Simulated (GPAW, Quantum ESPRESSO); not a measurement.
# YN (Fm-3m): the N K absorption edge, part 4 of 4

Do two independent programs agree on the N K edge of YN (Fm-3m)? The same cell and functional are run with XSpectra and with GPAW.

Quantum ESPRESSO 7.5 and GPAW 26.7.0; core-hole supercells, plane-wave PAW PBE.

So far. Step 10 (The field without a hole (GPAW)): The mesh shows a gap of only 0.23 eV, so the system is treated as a metal and the core electron is put at the Fermi level (neutral cell). Step 11 (Spectrum without a core hole, N atom 2 (GPAW)): Main maxima below 24 eV (height): 5.8 eV (1.99), 9.8 eV (2.18) and 12.5 eV (1.36). 

## Step 13: Spectrum with XCH, N atom 2 (GPAW)

Level of this step: X-ray absorption from dipole matrix elements to empty bands, plane-wave PAW PBE (GPAW).

The holes are 6.0 Å apart. The excited electron is kept in the cell, where it fills the lowest empty states and screens the hole. After the field has converged, empty bands are computed with the density fixed and the dipole matrix elements are summed.

File xas.py:

```python
import numpy as np
from ase import Atoms
from ase.parallel import parprint, paropen
from gpaw import GPAW, PW, FermiDirac, Mixer, MixerDif, setup_paths
from gpaw.test import gen
setup_paths.insert(0, '.')
gen('N', name='fch1s', xcname='PBE', corehole=(1, 0, 1), write_xml=True)
from gpaw.mpi import world
world.barrier()

atoms = Atoms('Y6N6',
    cell=[[2.4385, 4.877, 2.4385],
     [2.4385, -4.877, 2.4385],
     [2.4385, -2.4385, -4.877]],
    scaled_positions=[[0, 0, 0],
     [0.66666667, 0, 0.33333333],
     [0.5, 0.5, 0],
     [0.33333333, 0, 0.66666667],
     [0.16666667, 0.5, 0.33333333],
     [0.83333333, 0.5, 0.66666667],
     [0.75, 0.25, 0],
     [0.41666667, 0.25, 0.33333333],
     [0.25, 0.75, 0],
     [0.08333333, 0.25, 0.66666667],
     [0.91666667, 0.75, 0.33333333],
     [0.58333333, 0.75, 0.66666667]],
    pbc=True)
atoms.calc = calc = GPAW(legacy_gpaw=True, mode=PW(500), xc='PBE', setups={6: 'fch1s'},
    kpts={'size': (4, 4, 4), 'gamma': True}, occupations=FermiDirac(0.1),
    charge=-1, mixer=Mixer(0.1, 5, 50), maxiter=150,
    convergence={'density': 0.0001}, txt='scf.txt')
energy = atoms.get_potential_energy() + calc.get_reference_energy()
ef = calc.get_fermi_level()
out = dict(energy=energy, fermi=ef, forces=atoms.get_forces().tolist())
parprint(f'all-electron energy {energy:.4f} eV, Fermi level {ef:.4f} eV')
ev = np.array([[calc.get_eigenvalues(k, s) for k in range(len(calc.get_ibz_k_points()))] for s in range(calc.get_number_of_spins())])
out['homo'], out['lumo'], out['counts'] = ev[ev < ef].max(), ev[ev > ef].min(), sorted(set((ev < ef).sum((0, 2)).tolist()))
out['filled'] = (ev[:, 0] < ef).sum(1).tolist()

from ase.units import Ha
from gpaw.xas import dipole_matrix_elements
nb = int(calc.get_number_of_electrons() / 2) + 136
top, nb = nb, nb + 8 + nb // 12
nscf = calc.fixed_density(kpts={'size': (5, 5, 5), 'gamma': True}, nbands=nb,
    convergence={'bands': top, 'eigenstates': 1e-5}, maxiter=60, txt='nscf.txt')
cell = atoms.cell.array
ops = [cell.T @ U.T @ np.linalg.inv(cell.T) for U in nscf.wfs.kd.symmetry.op_scc]
E = np.arange(-6, 34, 0.1)
fwhm = np.interp(E, [4, 25], [0.9, 3.5])
Y, X, zero, highest = 0, 0, 1e9, 1e9
for spin in range(nscf.get_number_of_spins()):
    wfs = nscf.wfs
    A = dipole_matrix_elements(wfs.setups[6])
    eps = np.zeros((wfs.kd.nibzkpts, nb))
    d = np.zeros((3, A.shape[1], wfs.kd.nibzkpts, nb), complex)
    for kpt in wfs.kpt_u:
        if kpt.s == spin and 6 in kpt.P_ani:
            eps[kpt.k] = kpt.eps_n * Ha
            d[:, :, kpt.k] = (kpt.weight * wfs.nspins / 2) ** 0.5 * np.inner(A, kpt.P_ani[6])
    world.sum(eps)
    world.sum(d)
    T = np.einsum('amkn,bmkn->abkn', d, d.conj()).real
    T = sum(np.einsum('ai,ijkn,bj->abkn', R, T, R) for R in ops) / len(ops)
    empty = eps > ef
    zero, highest = min(zero, eps[empty].min()), min(highest, eps[:, top - 1].min())
    lines = [(eps, T, empty)] if spin == 0 else lines + [(eps, T, empty)]
for eps, T, empty in lines:
    f = np.einsum('aakn->akn', T).reshape(3, -1)
    x = eps.ravel() - zero
    w = np.interp(x, E, fwhm) / 2.35482
    g = np.exp(-0.5 * ((E[:, None] - x) / w) ** 2) / (w * (2 * np.pi) ** 0.5)
    Y = Y + (f * empty.ravel()) @ g.T
    X = X + (f * ~empty.ravel()) @ g.T
out.update(E=E.round(2).tolist(), xas=Y.tolist(), xes=X.tolist(), zero=zero, valid=highest - zero, nk=len(eps), nb=nb)
for i in range(0, len(E), 10):
    parprint(f'{E[i]:7.2f}', *(f'{v:10.3e}' for v in Y[:, i]))
import json
with paropen('out.json', 'w') as f:
    json.dump(out, f)
```

Started as:

```
OMP_NUM_THREADS=1 mpirun -n 4 gpaw python xas.py
```

Numbers of over 12 decimals in the logs are rounded to 6 here.

The program printed:

```text
Input parameters:
  charge: -1
  convergence: {density: 0.0001}
  kpts: {gamma: True,
         size: (4, 4, 4)}
  maxiter: 150
  mixer: {backend: pulay,
          beta: 0.1,
          method: separate,
          nmaxold: 5,
          weight: 50}
  mode: {ecut: 500.0,
         name: pw}
  occupations: {fixmagmom: False,
                name: fermi-dirac,
                width: 0.1}
  setups: {6: fch1s}
  xc: PBE

Initialize ...

[... PAW data sets ...]

Reference energy: -561018.374003  # eV

Spin-paired calculation

[... convergence settings ...]
Symmetries present (total): 2
  [... symmetry matrices ...]

64 k-points: 4 x 4 x 4 Monkhorst-Pack grid + [1/8,1/8,1/8]
24 k-points in the irreducible part of the Brillouin zone
       k-points in crystal coordinates                weights
   0:     0.00000000    0.00000000    0.00000000          1/64
   1:     0.00000000    0.00000000    0.25000000          2/64
   2:     0.00000000    0.00000000    0.50000000          1/64
   3:     0.00000000    0.25000000    0.00000000          2/64
   4:     0.00000000    0.25000000    0.25000000          4/64
   5:     0.00000000    0.25000000    0.50000000          2/64
   6:     0.00000000    0.50000000    0.00000000          1/64
   7:     0.00000000    0.50000000    0.25000000          2/64
   8:     0.00000000    0.50000000    0.50000000          1/64
   9:     0.25000000   -0.25000000    0.00000000          4/64
          ...
  23:     0.50000000    0.50000000    0.50000000          2/64

Wave functions: Plane wave expansion
  Cutoff energy: 500.000 eV
  Number of coefficients (min, max): 4407, 4458
  Pulay-stress correction: 0.000000 eV/Ang^3 (de/decut=0.000000)
  Using FFTW library
  Wavefunction extrapolation:
    Improved wavefunction reuse through dual PAW basis

Occupation numbers: Fermi-Dirac:
  width: 0.1000  # eV

Eigensolver
   Davidson(niter=2)

Densities:
  Coarse grid: 32*32*32 grid
  Fine grid: 64*64*64 grid
  Total Charge: 0.000000

Density mixing:
  Method: separate
  Backend: pulay
  Linear mixing parameter: 0.1
  old densities: 5
  Width of damping distribution: 1.1
  Damping of long wavelength oscillations: 50

[... Hamiltonian set-up ...]
Number of atoms: 12
Number of atomic orbitals: 102
Number of bands in calculation: 63
Number of valence electrons: 97
Bands to converge: occupied

... initialized

Initializing position-dependent things.

Density initialized from atomic densities
Creating initial wave functions:
  63 bands from LCAO basis set

                N
               Y     N
             N
                Y
        Y      N     Y
             Y     N

              Y
             N

Atomic positions and initial magnetic moments

Positions:
   0 Y      0.000000    0.000000    0.000000    ( 0.0000,  0.0000,  0.0000)
   1 Y      2.438500    2.438500    0.000000    ( 0.0000,  0.0000,  0.0000)
   2 Y      2.438500    0.000000    2.438500    ( 0.0000,  0.0000,  0.0000)
   3 Y      2.438500   -0.000000   -2.438500    ( 0.0000,  0.0000,  0.0000)
   4 Y      2.438500   -2.438500    0.000000    ( 0.0000,  0.0000,  0.0000)
   5 Y      4.877000   -0.000000   -0.000000    ( 0.0000,  0.0000,  0.0000)
   6 N      2.438500    2.438500    2.438500    ( 0.0000,  0.0000,  0.0000)
   7 N      2.438500    0.000000    0.000000    ( 0.0000,  0.0000,  0.0000)
   8 N      2.438500   -2.438500    2.438500    ( 0.0000,  0.0000,  0.0000)
   9 N      2.438500   -2.438500   -2.438500    ( 0.0000,  0.0000,  0.0000)
  10 N      4.877000    0.000000    2.438500    ( 0.0000,  0.0000,  0.0000)
  11 N      4.877000   -2.438500   -0.000000    ( 0.0000,  0.0000,  0.0000)

Unit cell:
           periodic     x           y           z      points  spacing
  1. axis:    yes    2.438500    4.877000    2.438500    32     0.1546
  2. axis:    yes    2.438500   -4.877000    2.438500    32     0.1760
  3. axis:    yes    2.438500   -2.438500   -4.877000    32     0.1617

  Lengths:   5.973081   5.973081   5.973081
  Angles:   80.405932 120.000000 109.471221

Effective grid spacing dv^(1/3) = 0.1745

iter:   1  -129.209764
iter:   2  -120.850643   -0.66  -0.89
iter:   3  -112.836613   -0.08  -1.01
iter:   4  -112.864576   -1.56  -1.36
iter:   5  -112.973578   -1.26  -1.41
iter:   6  -112.997020   -0.96  -1.72
iter:   7  -112.709111   -1.08  -1.97
iter:   8  -112.610825   -1.98  -2.04
iter:   9  -112.792422   -1.64  -2.32
iter:  10  -112.596153   -2.28  -2.15
iter:  11  -112.580866   -2.51  -2.54
iter:  12  -112.581488c  -3.58  -3.16
iter:  13  -112.581227c  -4.80  -3.16
iter:  14  -112.581190c  -4.78  -3.29
iter:  15  -112.581184c  -5.80  -3.71
iter:  16  -112.581189c  -5.57  -3.74
iter:  17  -112.581196c  -5.39  -3.87
iter:  18  -112.581174c  -6.05  -3.82
iter:  19  -112.581172c  -6.23  -4.35c
iter:  20  -112.581172c  -7.70c -4.62c

Converged after 20 iterations.

Dipole moment: (0.020263, 0.428158, 0.020263) |e|*Ang

Energy contributions relative to reference atoms: (reference = -561018.374003)

Kinetic:        +77.620707
Potential:      -80.240812
External:        +0.000000
XC:            -107.907742
Entropy (-ST):   -0.062176
Local:           -2.022237
SIC:             +0.000000
--------------------------
Free energy:   -112.612260
Extrapolated:  -112.581172

Showing only first 2 kpts
 Kpt  Band  Eigenvalues  Occupancy
  0    46      8.32573    2.00000
  0    47      8.35837    2.00000
  0    48     11.68706    0.00000
  0    49     11.69147    0.00000

  1    46      7.85670    2.00000
  1    47      8.07491    2.00000
  1    48      9.91526    0.64846
[...]
Fermi level: 9.84182

No gap
No difference between direct/indirect transitions

Forces in eV/Ang:
  0 Y    -0.03780    0.68988   -0.03780
  1 Y    -0.03205    0.03405   -0.68999
  2 Y     0.03780   -0.68988    0.03780
  3 Y    -0.68999    0.03405   -0.03205
  4 Y     0.68999   -0.03405    0.03205
  5 Y     0.03205   -0.03405    0.68999
  6 N     0.00000    0.00000    0.00000
  7 N     0.00892   -0.00000   -0.00892
  8 N    -0.00000   -0.00000   -0.00000
  9 N    -0.00892   -0.00000    0.00892
 10 N     0.01362    0.00000   -0.01362
 11 N    -0.01362    0.00000    0.01362
Scalar-relativistic atomic PBE calculation for N (Nitrogen, Z=7)
Core hole in 1s state (1s occupation: 1.0)
300 radial gridpoints.
|------------------------------------------------|
|------------------------------------------------|
[... the atom generator's iteration count ...]

Energy contributions:
-------------------------
Kinetic:      +38.893141
XC:            -4.740592
Potential:    -73.160590
-------------------------
Total:        -39.008042

state      eigenvalue         ekin         rmax
-----------------------------------------------
1s^1.0 :   -16.784323    23.680985        0.144
2s^2.0 :    -1.344151     3.188451        0.910
2p^3.0 :    -0.921356     2.945085        0.787
-----------------------------------------------
(units: Bohr and Hartree)

Generating PAW setup
Kinetic energy of the core from tauc = 23.696066
Cutoffs:
rc(s)=1.140
rc(p)=1.000
rc(d)=1.090
rc(vbar)=1.120
rc(comp)=1.090
rc(nct)=1.140

Kinetic energy of the core states: 23.680985
Charge: 1.0
Core electrons: 1.0
Valence electrons: 5.0
Pseudo-core charge: 0.003697
Shape function alpha=8.417
Pseudo-electron charge 4.916039
state    eigenvalue         norm
--------------------------------
2s(2) :    -1.344151     1.101188
*s    :    -0.344151
2p(3) :    -0.921356     0.903322
*p    :     0.078644
*d    :     0.000000
--------------------------------

Diagonalizing with gridspacing h=0.050

state   all-electron     PAW
-------------------------------
2s:      -1.344151    -1.345632
2p:      -0.921356    -0.925433
*d:                   -0.065555
*f:                   -0.013847
-------------------------------
all-electron energy -561130.9552 eV, Fermi level 9.8418 eV
[...]
31.00  6.449e-05  6.448e-05  6.449e-05
  32.00  7.148e-05  7.159e-05  7.148e-05
  33.00  8.107e-05  8.116e-05  8.107e-05
```

The N K spectrum, N atom 2, excited-electron core hole (neutral cell) (energy from the lowest empty level; intensity scaled to a mean of 1 over the first 20 eV):

```tsv
E (eV)	intensity
-2.0	0.00
-0.5	0.02
1.0	0.60
2.5	1.37
4.0	2.46
5.5	1.39
7.0	1.38
8.5	1.92
10.0	0.88
11.5	0.99
13.0	0.59
14.5	0.55
16.0	0.31
17.5	0.31
19.0	0.57
20.5	0.89
22.0	1.44
23.5	1.70
25.0	1.24
26.5	0.64
28.0	0.47
29.5	0.53
31.0	0.60
```

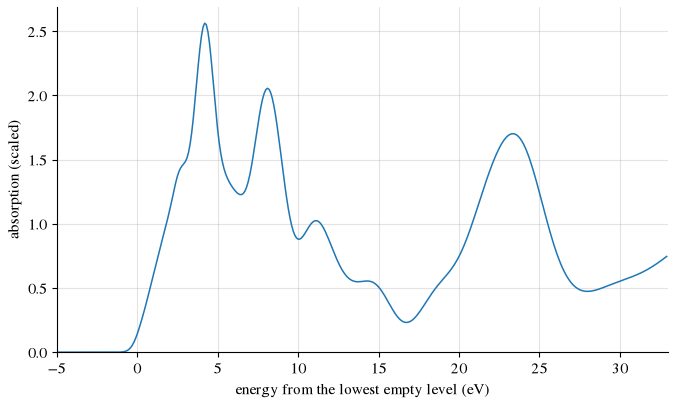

The N K edge, N atom 2, excited-electron core hole (neutral cell): main maxima at 4.2, 8.1 and 23.3 eV.

Main maxima below 24 eV (height): 4.2 eV (2.56), 8.1 eV (2.06), 11.1 eV (1.02) and 23.3 eV (1.70). 

The total-energy difference is 403.71 eV. With the free-atom term of -7.82 eV for this edge, the photon energy is 395.89 eV.

## Step 14: The two programs side by side

The line shapes differ (Lorentzian half width 0.4 eV up to 4 eV, rising linearly to 1.75 eV at 25 eV (not a setting of the program: the run's 0.4 eV curve was folded afterwards with a further Lorentzian above 4 eV), against Gaussian full width 0.9 eV up to 4 eV, rising linearly to 3.5 eV at 25 eV), so both get a further Gaussian of 1.5 eV full width before they are compared; the Lorentzian tails remain.

```tsv
E (eV)	XSpectra	GPAW
-2.00	0.08	0.00
-1.25	0.12	0.01
-0.50	0.21	0.08
0.25	0.41	0.29
1.00	0.69	0.60
1.75	1.01	0.97
2.50	1.34	1.33
3.25	1.69	1.74
4.00	1.95	2.10
4.75	1.84	1.97
5.50	1.54	1.55
6.25	1.41	1.35
7.00	1.46	1.50
7.75	1.58	1.76
8.50	1.50	1.72
9.25	1.23	1.33
10.00	1.02	1.02
10.75	0.95	0.96
11.50	0.88	0.92
12.25	0.77	0.78
13.00	0.66	0.64
13.75	0.61	0.56
14.50	0.57	0.52
15.25	0.52	0.44
16.00	0.45	0.33
16.75	0.43	0.28
17.50	0.47	0.33
18.25	0.54	0.44
19.00	0.62	0.57
19.75	0.71	0.72
20.50	0.82	0.92
21.25	0.97	1.17
22.00	1.09	1.42
22.75	1.17	1.59
23.50	1.17	1.63
24.25	1.07	1.50
25.00	0.90	1.23
25.75	0.75	0.92
26.50	0.64	0.68
27.25	0.57	0.54
28.00	0.54	0.49
28.75	0.52	0.50
29.50	0.51	0.53
30.25	0.51	0.57
31.00	0.52	0.60
31.75	0.54	0.65
```

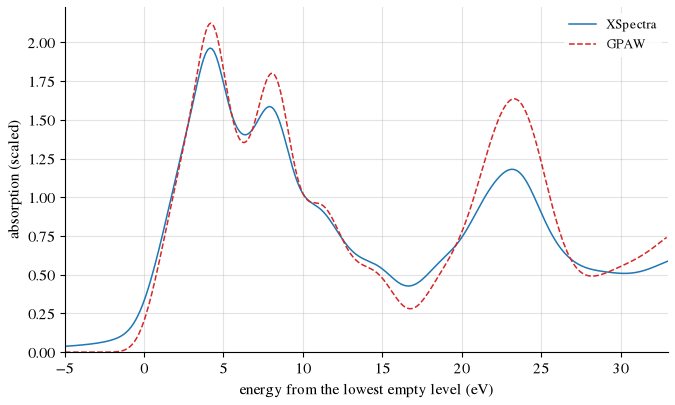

XSpectra and GPAW after a common extra broadening.

```tsv
	XSpectra	GPAW
k mesh of the spectrum	6×5×6	5×5×5
cutoff (eV)	626	500
highest intensity below 16 eV after the common broadening, eV (height)	4.2 (1.96)	4.2 (2.12)
zero, corrected photon energy (eV)	395.0	395.9
core time, hole field and spectrum	29 min	-
```

## Step 15: With and without the hole

XSpectra's curves. Both curves are counted from their own zero, so only the shift of weight within the empty states shows.

```tsv
E (eV)	no hole	XCH
-2.0	0.03	0.06
-1.0	0.05	0.10
0.0	0.10	0.28
1.0	0.23	0.67
2.0	0.44	1.14
3.0	0.67	1.50
4.0	0.93	2.13
5.0	1.28	1.66
6.0	1.88	1.38
7.0	1.57	1.38
8.0	1.36	2.00
9.0	1.49	1.41
10.0	2.23	0.85
11.0	1.48	1.13
12.0	1.09	0.86
13.0	1.61	0.61
14.0	0.93	0.55
15.0	0.73	0.74
16.0	0.71	0.26
17.0	0.57	0.21
18.0	0.23	0.46
19.0	0.24	0.65
20.0	0.62	0.50
21.0	0.46	1.14
22.0	0.48	1.25
23.0	1.11	1.68
24.0	1.01	2.25
25.0	1.56	0.75
26.0	2.42	0.55
27.0	0.96	0.47
28.0	0.68	0.43
29.0	0.52	0.57
30.0	0.55	0.46
31.0	0.60	0.44
32.0	0.49	0.55
```

With each curve scaled to its own mean, the area from −2 to 6 eV with the hole is 8.2 against 4.5, and the centre of weight from −1 to 20 eV moves by -1.6 eV: the hole pulls the absorber's empty states down.

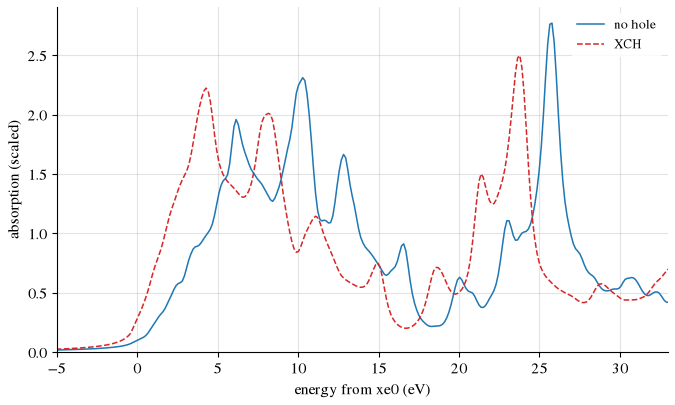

The N K edge with and without the core hole, each from its own zero; the highest intensity below 16 eV lies at 4.3 eV with the hole.

## Step 16: Results

| Property | Result |
| --- | --- |
| absorber and edge | N K, atom 2 of the ground-state input (counted from 1) |
| surroundings | 6 Y at 2.44 Å (octahedral, site symmetry m-3m) |
| highest intensity below 16 eV (XSpectra, narrow line) | 4.3 eV above the zero, height 2.22 |
| photon energy of the zero, with the added terms | 395.0 eV (raw 402.8 eV; uncertain by a few eV) |

In words: The two programs agree closely: 8 % r.m.s. remains over the first 14 eV after a relative shift of 0.2 eV, and their photon-energy zeros differ by 0.9 eV. In XSpectra the N K edge of atom 2, with 6 Y at 2.44 Å (octahedral, site symmetry m-3m), has its highest intensity of the first 16 eV at 4.3 eV above the zero, near 399 eV in photon energy (uncertain by a few eV), 2.2 times the mean level of the first 20 eV (Lorentzian half width 0.4 eV). In XSpectra: With each curve scaled to its own mean, the area from −2 to 6 eV with the hole is 8.2 against 4.5, and the centre of weight from −1 to 20 eV moves by -1.6 eV: the hole pulls the absorber's empty states down. In GPAW: With each curve scaled to its own mean, the area from −2 to 6 eV with the hole is 8.2 against 5.0, and the centre of weight from −1 to 20 eV moves by -1.3 eV: the hole pulls the absorber's empty states down. 3 further runs of this session are left out of this account as redundant. The holes are only 6.0 Å apart, so the shape is probably not converged with cell size; no larger cell was run here. Lifetime broadening is put in by hand, and intensities beyond about 20 eV depend on it and on the partial waves. The structure is a published determination, not relaxed.

[Banner, clock and machine lines of the logs are left out without a mark of their own.]

[Logs are printed without paths, hosts, clocks, repeated set-up lines and the standing remarks that a program may print on its own settings, such as how far it seeks lower states.]

[Hosts, paths, dates, database ids (printed as entryN), source tags and the programs' standing remarks are cut or masked in the printed files.]

[Lists of maxima count a maximum above −3 eV only where it reaches 4 % of the highest in the window and stands out from its surroundings by 2 % of it (1.5 % where it reaches 55 %); shoulders and weaker maxima are passed over, and of the rest the first, up to two pre-edge ones and the few strongest are named.]
